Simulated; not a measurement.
# TiO₂ and HfO₂: how the bands change down the column

TiO₂ and HfO₂ in single layers of one structure, both from a PBE calculation by the program. They differ in one element alone, Ti and Hf, which stand in one column of the periodic table. Each panel has its zero at its own valence-band top.

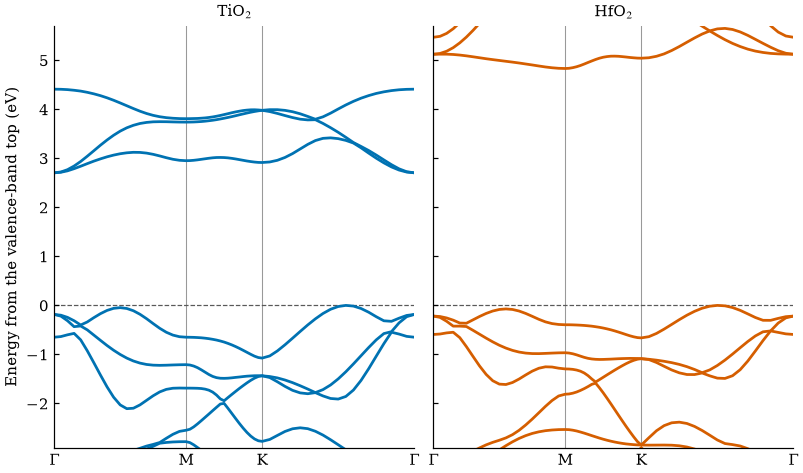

| compound | a (Å) | gap on the path (eV) | kind | valence top | conduction bottom |
| --- | --- | --- | --- | --- | --- |
| TiO₂ | 2.99 | 2.71 | indirect | between Γ and K (about 45 % of the way from Γ) | Γ |
| HfO₂ | 3.25 | 4.83 | indirect | between Γ and K (about 50 % of the way from Γ) | M |

From TiO₂ to HfO₂ the gap rises, from 2.71 to 4.83 eV. Both gaps are indirect on this path. Spin–orbit coupling is left out, which matters most for the heaviest of them.

Run times and hardware (SCF and bands, PBE, 3 atoms, cutoff 420 eV), on shared hosts:

| formula | k-mesh | hardware | wall time |
| --- | --- | --- | --- |
| TiO2 | 10×10×1 | 4 threads of Intel Xeon 6975P-C (Granite Rapids) | 0.85 s |
| HfO2 | 9×9×1 | 4 threads of Intel Xeon Platinum 8375C at 2.90GHz (Ice Lake) | 1.7 s |
